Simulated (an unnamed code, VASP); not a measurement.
**YZn: VASP beside the unnamed code**

Wanted: the spread between two codes on one cell, functional and k mesh.

Main program and level: unnamed code; plane waves, with VASP 6.6.1 beside it; relaxation of cell and atoms at PBE.

The database entry behind the starting cell differs from later determinations by our own check (rounded, about 0.2 % short), so it need not match the best structure at ambient conditions.

**1. The starting structure**

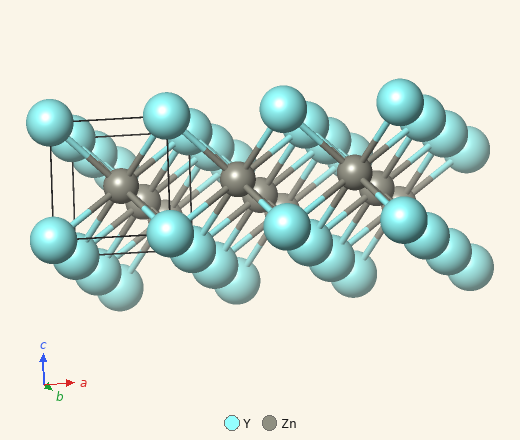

The cell as given, from a free direction (yttrium light teal, zinc grey). 3×3×1 cells are drawn. Some periodic images of atoms are drawn too.

Coordinates:

```xyz
2
Lattice="3.5700 0.0000 0.0000 0.0000 3.5700 0.0000 0.0000 0.0000 3.5700" Properties=species:S:1:pos:R:3 pbc="T T T"
Y     0.0000    0.0000    0.0000
Zn    1.7850    1.7850    1.7850
```

**2. VASP: relaxation of cell and atoms, PBE**

The relaxed volume is the usual yardstick between codes: its relative difference is about their pressure difference at one cell divided by the bulk modulus.

Lines of VASP's logs that name or quote its potential files are left out.

Contents of INCAR:

```
SYSTEM = YZn
PREC = Accurate
ENCUT = 520
EDIFF = 1E-06
NELM = 100
ISMEAR = -1
SIGMA = 0.05
LREAL = .FALSE.
ALGO = Normal
GGA = PE
NBANDS = 17
LORBIT = 11
LWAVE = .FALSE.
LCHARG = .FALSE.
KPAR = 2
IBRION = 2
NSW = 60
ISIF = 3
EDIFFG = -0.01
```

Contents of POSCAR:

```
YZn
1.0
    3.5700000000      0.0000000000      0.0000000000
    0.0000000000      3.5700000000      0.0000000000
    0.0000000000      0.0000000000      3.5700000000
Y Zn
1 1
Direct
    0.0000000000      0.0000000000      0.0000000000
    0.5000000000      0.5000000000      0.5000000000
```

Contents of KPOINTS:

```
Automatic mesh
0
Gamma
6 6 6
0 0 0
```

The projector-augmented-wave data sets are Y_sv and Zn (PBE family, release 64).

Run with:

```bash
> mpirun -np 2 vasp_std
```

Numbers of over 12 decimals in the logs are rounded to 6 here.

Output:

```text
[banner, memory and clock lines left out]
running    2 mpi-ranks, on    1 nodes
 distrk:  each k-point on    1 cores,    2 groups
 distr:  one band on    1 cores,    1 groups

 POSCAR found type information on POSCAR Y Zn
 POSCAR found :  2 types and       2 ions
 LDA part: xc-table for (Slater+PW92), standard interpolation
 POSCAR, INCAR and KPOINTS ok, starting setup
 FFT: planning ... GRIDC
 FFT: planning ... GRID_SOFT
 FFT: planning ... GRID
 WAVECAR not read
 entering main loop
       N       E                     dE             d eps       ncg     rms          rms(c)
DAV:   1     0.108684124819E+03    0.10868E+03   -0.11565E+04   680   0.157E+03
DAV:   2    -0.391356372875E+01   -0.11260E+03   -0.10989E+03   762   0.316E+02
DAV:   3    -0.861821450473E+01   -0.47047E+01   -0.46503E+01   855   0.623E+01
DAV:   4    -0.872682666695E+01   -0.10861E+00   -0.10830E+00   942   0.730E+00
DAV:   5    -0.872772563306E+01   -0.89897E-03   -0.89844E-03   864   0.638E-01    0.290E+01
DAV:   6    -0.835644786875E+01    0.37128E+00   -0.96310E-01   853   0.128E+01    0.176E+01
DAV:   7    -0.831824912851E+01    0.38199E-01   -0.60042E-01   950   0.558E+00    0.315E+00
DAV:   8    -0.830444279920E+01    0.13806E-01   -0.88682E-02   885   0.351E+00    0.749E-01
DAV:   9    -0.830106815432E+01    0.33746E-02   -0.26326E-02   769   0.131E+00    0.211E-01
DAV:  10    -0.830098546611E+01    0.82688E-04   -0.14856E-03   760   0.248E-01    0.855E-02
DAV:  11    -0.830099411726E+01   -0.86511E-05   -0.82768E-05   967   0.745E-02    0.137E-02
DAV:  12    -0.830099553412E+01   -0.14169E-05   -0.32798E-06   735   0.147E-02    0.193E-02
DAV:  13    -0.830099471131E+01    0.82280E-06   -0.18223E-06   575   0.951E-03
   1 F= -.83009947E+01 E0= -.82929348E+01  d E =-.830099E+01
 curvature:   0.00 expect dE= 0.000E+00 dE for cont linesearch  0.000E+00
 trial: gam= 0.00000 g(F)=  0.000E+00 g(S)=  0.140E-02 ort = 0.000E+00 (trialstep = 0.100E+01)
 search vector abs. value=  0.140E-02
 bond charge predicted
       N       E                     dE             d eps       ncg     rms          rms(c)
DAV:   1    -0.832899275885E+01   -0.27997E-01   -0.40038E-01   942   0.740E+00    0.126E+00
DAV:   2    -0.830466544134E+01    0.24327E-01   -0.96575E-02   707   0.412E+00    0.443E-01
DAV:   3    -0.830141243755E+01    0.32530E-02   -0.15911E-02  1058   0.941E-01    0.265E-01
DAV:   4    -0.830130628398E+01    0.10615E-03   -0.11959E-03  1176   0.245E-01    0.177E-01
DAV:   5    -0.830148092512E+01   -0.17464E-03   -0.49264E-04  1052   0.132E-01    0.445E-02
DAV:   6    -0.830149834117E+01   -0.17416E-04   -0.72337E-05  1164   0.633E-02    0.125E-02
DAV:   7    -0.830149757859E+01    0.76258E-06   -0.44051E-06   698   0.206E-02
   2 F= -.83014976E+01 E0= -.82934447E+01  d E =-.502867E-03
 trial-energy change:   -0.000503  1 .order   -0.000535   -0.001405    0.000335
 step:   0.7891(harm=  0.8076)  dis= 0.00000  next Energy=    -8.301533 (dE=-0.538E-03)
 bond charge predicted
       N       E                     dE             d eps       ncg     rms          rms(c)
DAV:   1    -0.830275645825E+01   -0.12581E-02   -0.17701E-02   934   0.154E+00    0.265E-01
DAV:   2    -0.830168109587E+01    0.10754E-02   -0.45522E-03   707   0.928E-01    0.928E-02
DAV:   3    -0.830153298827E+01    0.14811E-03   -0.69976E-04  1051   0.220E-01    0.570E-02
DAV:   4    -0.830152697038E+01    0.60179E-05   -0.60004E-05  1175   0.539E-02    0.370E-02
DAV:   5    -0.830153705864E+01   -0.10088E-04   -0.19544E-05  1104   0.256E-02    0.103E-02
DAV:   6    -0.830153940883E+01   -0.23502E-05   -0.34499E-06   939   0.120E-02    0.280E-03
DAV:   7    -0.830153943468E+01   -0.25852E-07   -0.21031E-07   354   0.352E-03
   3 F= -.83015394E+01 E0= -.82934860E+01  d E =-.544723E-03
 curvature:  -0.40 expect dE=-0.204E-07 dE for cont linesearch -0.204E-07
 trial: gam=-0.00599 g(F)=  0.167E-64 g(S)=  0.511E-07 ort = 0.847E-05 (trialstep = 0.958E+00)
 search vector abs. value=  0.102E-09
 reached required accuracy - stopping structural energy minimisation
```

Hardware: 2 MPI ranks of Intel Xeon Platinum 8259CL at 2.50GHz (Skylake/Cascade Lake), shared host.

From OUTCAR (step 2):

```text
ion  position               nearest neighbor table
   1  0.000  0.000  0.000-   2 3.09   2 3.09   2 3.09   2 3.09   2 3.09   2 3.09   2 3.09   2 3.09

  LATTYP: Found a simple cubic cell.
 ALAT       =     3.5700000000

 Subroutine GETGRP returns: Found 48 space group operations
 (whereof 48 operations were pure point group operations)

The static configuration has the point symmetry O_h .

 Found     20 irreducible k-points:

   k-points           NKPTS =     20   k-points in BZ     NKDIM =     20   number of bands    NBANDS=     17

   dimension x,y,z NGX =    28 NGY =   28 NGZ =   28
   dimension x,y,z NGXF=    56 NGYF=   56 NGZF=   56

   ENCUT  =  520.0 eV  38.22 Ry    6.18 a.u.   6.64  6.64  6.64*2*pi/ulx,y,z

   NELECT =      23.0000    total number of electrons

 k-points in reciprocal lattice and weights: Automatic mesh
   0.00000000  0.00000000  0.00000000       0.005
   0.16666667  0.00000000  0.00000000       0.028
   0.33333333  0.00000000  0.00000000       0.028
   0.50000000  0.00000000  0.00000000       0.014
   0.16666667  0.16666667  0.00000000       0.056
   0.33333333  0.16666667  0.00000000       0.111
   0.50000000  0.16666667  0.00000000       0.056
   0.33333333  0.33333333  0.00000000       0.056
   0.50000000  0.33333333  0.00000000       0.056
[...]
0.50000000  0.50000000  0.33333333       0.028
   0.50000000  0.50000000  0.50000000       0.005

 average (electrostatic) potential at core
       1 -37.6926       2 -36.2279

 E-fermi :   3.1818

 k-point     1 :       0.0000    0.0000    0.0000
  band No.  band energies     occupation
    ...
      8      -3.7233      2.00000
      9      -3.7233      2.00000
     10      -3.7233      2.00000
     11       3.1173      1.56863
     12       3.1173      1.56863
     13       7.3697      0.00000
     14       7.3697      0.00000
     15       7.3697      0.00000
     16       7.8336      0.00000
     17       7.8336      0.00000

 k-point     2 :       0.1667    0.0000    0.0000
  band No.  band energies     occupation
    ...
      8      -3.7312      2.00000
      9      -3.7184      2.00000
     10      -3.4396      2.00000
     11       2.9197      1.98947
     12       3.2164      0.66757
     13       6.0097      0.00000
     14       6.0097      0.00000
     15       6.9557      0.00000
     16       7.3997      0.00000
     17       9.4694      0.00000

 k-point     3 :       0.3333    0.0000    0.0000
  band No.  band energies     occupation
    ...
      7      -3.7465      2.00000
      8      -3.7465      2.00000
      9      -3.7085      2.00000
     10      -2.3092      2.00000
     11       1.4854      2.00000
     12       3.4398      0.01143
     13       4.9496      0.00000
     14       4.9496      0.00000
     15       7.4594      0.00000
     16       7.4617      0.00000
    ...

  Total        0.0008402      0.0008402      0.0008402     -0.0000000      0.0000000     -0.0000000
  in kB        0.0293512      0.0293512      0.0293512     -0.0000000      0.0000000     -0.0000000
  external PRESSURE =       0.0293512 kB  Pullay stress =       0.0000000 kB

  energy-cutoff  :      520.00
  volume of cell :       45.86
      direct lattice vectors                 reciprocal lattice vectors
     3.579468209  0.000000000  0.000000000     0.279371108 -0.000000000 -0.000000000
     0.000000000  3.579468209  0.000000000    -0.000000000  0.279371108  0.000000000
     0.000000000 -0.000000000  3.579468209    -0.000000000  0.000000000  0.279371108

 POSITION                                       TOTAL-FORCE (eV/Angst)
 -----------------------------------------------------------------------------------
      0.00000      0.00000      0.00000        -0.000000      0.000000      0.000000
      1.78973      1.78973      1.78973         0.000000     -0.000000      0.000000
 -----------------------------------------------------------------------------------
    total drift:                                0.000000      0.000000      0.000000

  FREE ENERGIE OF THE ION-ELECTRON SYSTEM (eV)
  ---------------------------------------------------
  free  energy   TOTEN  =        -8.3015394347 eV

  energy  without entropy=       -8.2854326613  energy(sigma->0) =       -8.29348605

 reached required accuracy - stopping structural energy minimisation

 total charge
# of ion       s       p       d       f       tot
--------------------------------------------------
    1        2.226   6.314   0.926   0.017   9.483
    2        0.668   0.418   9.684   0.000  10.770
--------------------------------------------------
tot          2.894   6.732  10.610   0.017  20.253

[... 3 further parts left out ...]
```

CONTCAR:

```
YZn
   1.00000000000000
     3.5794682093755941    0.0000000000000000    0.0000000000000000
     0.0000000000000000    3.5794682093755941    0.0000000000000000
     0.0000000000000000   -0.0000000000000000    3.5794682093755941
  Y               Zn
     1     1
Direct
     0.0000000000000000    0.0000000000000000    0.0000000000000000
     0.5000000000000000    0.5000000000000000    0.5000000000000000
```

**3. The unnamed code: relaxation of cell and atoms, PBE**

The unnamed code runs on its default PAW (the set named soft_2) files.

The same cell, functional, mesh and smearing now go to the unnamed code, which takes its cutoff from its data sets.

Contents of input.yaml:

```yaml
crystal:
  lattice:
    - [3.57, 0.0, 0.0]
    - [0.0, 3.57, 0.0]
    - [0.0, 0.0, 3.57]
  atoms:
    - { symbol: "Y", position: [0.0, 0.0, 0.0] }
    - { symbol: Zn, position: [0.5, 0.5, 0.5] }
hamiltonian:
  xc: pbe
  pseudopotentials: { kind: paw }
kpoints:
  mp_grid: { grid: [6, 6, 6] }
scf:
  occupations: { method: fermi_dirac, width: 0.05 }
relax:
  f_tol: 0.01
  max_steps: 60
  cell: { stress_tol: 0.05 }
output:
  forces: true
  stress: true
```

Run with:

```bash
> dft run input.yaml --threads 4 --pin off --max-ram 9216MiB --backend cpu --events-out ev --progress --plain --runs-dir out
```

Output:

```text
Engine: dft, x86_64-unknown-linux-gnu
Pseudopotentials: kind: paw
Pseudopotential: Y, paw, valence charge 11, recommended cutoff 420 eV (normal), Y.paw
Pseudopotential: Zn, paw, valence charge 12, recommended cutoff 420 eV (normal), Zn.paw
Functional definition: PBE
  parameter kappa = 0.804
  parameter beta = 0.066725
  exchange = pbe_x(kappa = kappa, mu = beta*pi^2/3)
  correlation = pbe_c(beta = beta)
Crystal: 2 atoms, lattice volume = 45.499 Å³
Basis set: ecut = 420 eV, 895 PW (Γ), exchange–correlation on 48×48×48 points (8 copies of the dense FFT grid, shifted against one another)
Bands: 16, of which v1, the nominal top of the filled ones, is band 12 counted from 1 (11 counted from 0)
Symmetry: 48 space group operations
Space group: Pm-3m (ITA 221), of the structure as read, at distance tolerance 3.6e-5 Å
k-points: 20 of 216
Non-local potential: Y, projectors of the file, l = 0: 3, l = 1: 2, l = 2: 2, l = 3: 1
Non-local potential: Zn, projectors of the file, l = 0: 2, l = 1: 2, l = 2: 3, l = 3: 1
PAW form: soft (Blöchl's): semilocal exchange-correlation on the pseudo side does not see the compensation charge
PAW one-centre angular grid: Y, 590 points (default); XC on 64 Gauss nodes
PAW one-centre angular grid: Zn, 590 points (default); XC on 64 Gauss nodes
Initial density: superposition of atomic densities (neutral atoms: chi_scale 0, normalization atom), corrected by the library's trained network
Initial wavefunctions: pseudopotential atomic-orbital guess
Functional: x = pbe(κ = 0.804, μ = 0.219515), c = pbe(β = 0.066725)
SCF iter   1: F=—  HF=-7168.458567 eV  |F-HF|=—  |Δ(HF+E_count)|=         —  Δρ=2.33e-3  dr2=1.96e-3  ethr=1.77e-3  ⟨swp⟩=5.7  Hψ=1555  notcnv=0
preconditioner: auto → none  [metal: Δε(μ)=0.081 eV  Ē_g=13.035 eV  σ=0.050 eV  W_gap=0.36  n_scr=6 (ndim 8)  ℏωp=25.2 eV  f_vac=0.000  D(μ)=1.95/eV (n_scr^D=18)  sad-step TF]
SCF iter   2: F=—  HF=-7168.457866 eV  |F-HF|=—  |Δ(HF+E_count)|=   7.01e-4  Δρ=1.36e-3  dr2=6.40e-4  ethr=8.54e-6  ⟨swp⟩=2.5  Hψ=676  notcnv=0
SCF iter   3: F=—  HF=-7168.458016 eV  |F-HF|=—  |Δ(HF+E_count)|=   1.50e-4  Δρ=9.15e-4  dr2=2.37e-4  ethr=2.78e-6  ⟨swp⟩=2.0  Hψ=473  notcnv=0
SCF iter   4: F=—  HF=-7168.457898 eV  |F-HF|=—  |Δ(HF+E_count)|=   1.18e-4  Δρ=1.89e-4  dr2=7.92e-6  ethr=1.03e-6  ⟨swp⟩=2.0  Hψ=435  notcnv=0
SCF iter   5: F=—  HF=-7168.457914 eV  |F-HF|=—  |Δ(HF+E_count)|=   1.53e-5  Δρ=3.49e-5  dr2=3.60e-7  ethr=3.44e-8  ⟨swp⟩=2.6  Hψ=564  notcnv=0
SCF iter   6: F=-7168.457914 eV  HF=-7168.457914 eV  |F-HF|=1.19e-9  |Δ(HF+E_count)|=   9.28e-9  Δρ=8.99e-6  dr2=1.96e-8  ethr=4.35e-10  ⟨swp⟩=4.0  Hψ=1064  notcnv=0
SCF 1 converged in 6 iterations: F = -7168.457914 eV  dr2 = 1.96e-8
  greatest PAW one-centre occupation: 0.993 electrons in one spin orbital (limit 2), on the Y atom at site 0 (counted from 0), in its partial waves of l = 0
relax step   1: F+E_penalty+E_count = -7168.45791369 eV  Δ(F+E_penalty+E_count) = +0.000e0 eV  max|allowed force component| = 1.417e-29 eV/Å  Δτ_max = 0.0000 Å  P = +0.500 GPa  Ω = 45.499 Å³  (6 SCF iters, dr2 threshold 1.00e-7 eV, accepted)
[...]
relax step   2: F+E_penalty+E_count = -7168.45829986 eV  Δ(F+E_penalty+E_count) = -3.862e-4 eV  max|allowed force component| = 1.972e-30 eV/Å  Δτ_max = 0.0000 Å  P = -0.190 GPa  Ω = 46.010 Å³  energy of the carried Pulay correction = -9.751e-5 eV  (4 SCF iters, dr2 threshold 2.00e-7 eV, accepted)
[...]
relax step   3: F+E_penalty+E_count = -7168.45841223 eV  Δ(F+E_penalty+E_count) = -1.124e-4 eV  max|allowed force component| = 1.657e-29 eV/Å  Δτ_max = 0.0000 Å  P = -0.003 GPa  Ω = 45.868 Å³  energy of the carried Pulay correction = -7.058e-5 eV  (4 SCF iters, dr2 threshold 9.00e-8 eV, accepted)
[...]
relax step   4: F+E_penalty+E_count = -7168.45848676 eV  Δ(F+E_penalty+E_count) = -7.453e-5 eV  max|allowed force component| = 1.959e-29 eV/Å  Δτ_max = 0.0000 Å  P = -0.002 GPa  Ω = 45.868 Å³  stress off target by 2.30e-3 GPa  SCF on the basis re-selected at this cell (its energy is not comparable with the rows above)  (5 SCF iters)
basis re-selected at this cell: Δ(F+E_penalty+E_count) = -7.453e-5 eV, ΔP = +0.000 GPa vs the last step (what re-selecting the basis moved, of the pressure what is left beyond the Pulay correction that the steps carried, after the strain that the cell walked since its last selection, with what the two solves' SCF thresholds leave and, on support functions, any second-order correction that the steps lacked; it is no m [...]
SCF converged after 5 iterations
Free energy (F): -7168.458487 eV
Harris-Foulkes:  -7168.458487 eV  (|F-HF|=2.73e-12)
Internal energy: -7168.442381 eV  (E = F + TS)
E sigma→0 (E₀):  -7168.450434 eV
Entropy (-TS):   -0.016106 eV (-8.053 meV/atom)
Fermi energy:    10.333831 eV
--- Per-component energies (eV) ---
  E_band       = -65.779828
  E_kinetic    = 436.034825
  E_local      = -2263.702378  (includes V_loc(G=0)·N_el)
  E_nonlocal   = 658.237493
  E_hartree    = 898.767695
  E_xc         = -311.438096
  E_vxc        = -252.105742  (∫ρ·V_xc dr)
  E_paw        = -4648.231705  (= ΣΔE_a)
  E_vpaw       = -441.779065  (= ΣTr[D̂ρ^β])
  E_aug_tail   = -0.000360  (compensation charges beyond the density's cutoff)
  E_ewald      = -1938.109856
  E_smearing   = -0.016106  (= −TS)
  E_closure    = 0.000000  (closes the sum)
  Σ components = -7168.458487   (vs F -7168.458487, Δ=0.00e0)
--- Forces (eV/Å), atoms counted from 1 ---
  atom   1  Y     -0.00000000     0.00000000    -0.00000000
  atom   2  Zn     0.00000000    -0.00000000     0.00000000
  max |Σ_I F_I| component: 3.66e-29 eV/Å
--- Stress (GPa, compression-positive) ---
       -0.002298      -0.000000      -0.000000
       -0.000000      -0.002298       0.000000
       -0.000000       0.000000      -0.002298
  P = ⅓ Tr σ = -0.0023 GPa (-0.023 kbar)
--- Relaxed structure (3 steps of the walk, 3 accepted, 1 SCFs on fresh bases) ---
  F+E_penalty+E_count = -7168.45848676 eV   max|allowed force component| = 1.959e-29 eV/Å   (the final SCF, on the basis selected at the relaxed cell)
  cell:  # Å, volume = 45.8684 Å³
    - [3.579628, 0, 0]
    - [0, 3.579628, 0.0]
    - [0, 0, 3.579628]
  atoms:
    - { symbol: Y, position: [0, 0, 0.0] }
    - { symbol: Zn, position: [0.500000, 0.500000, 0.500000] }
```

Elapsed: 0.97 s, on 4 threads of Intel Xeon Platinum 8375C at 2.90GHz (Ice Lake), shared host; peak memory 0.37 GiB.

**4. Comparison**

Known differences besides the PAW data sets themselves: both relaxations stop at a tolerance, which leaves soft axes loose, and VASP keeps its plane-wave basis; the cutoff is 420 eV in the unnamed code and 520 eV in VASP; VASP leaves aspherical gradient terms in its spheres out (LASPH is not set), the unnamed code keeps them; the unnamed code adds a Pulay correction to the stress that steers its cell, VASP none. Total energies have different zeros and are not compared.

Compared:

| quantity | unnamed code | VASP | difference |
| --- | --- | --- | --- |
| volume (Å³) | 45.87 | 45.86 | +0.01 % |
| edge a after relaxation, in the typed setting (Å) | 3.580 | 3.579 | +0.00 % |

The walks stopped with 0.00 GPa left in the unnamed code and 0.00 GPa in VASP; each walk ends within a tolerance, so the volume difference is uncertain by about these residues over the bulk modulus, most in soft cells.

**5. Results**

| Item | Value |
| --- | --- |
| difference in volume (relaxation of cell and atoms, PBE) | 0.013 % |

In words: The difference in volume is 0.013 % (relaxation of cell and atoms, PBE), within the 1.2 % picked in this series as the mark of a large difference, as far as the stopping tolerances let one tell. Differences of this kind measure data sets and numerical settings, not the functional's error against experiment.

[Lines on the potential files, build, host, timing and source positions are cut from VASP's logs without a mark.]

[Logs are printed without paths, hosts, clocks, repeated set-up lines and the standing remarks that a program may print on its own settings, such as how far it seeks lower states.]

[Hosts, paths, dates, database ids (printed as entryN), source tags and the programs' standing remarks are cut or masked in the printed files.]
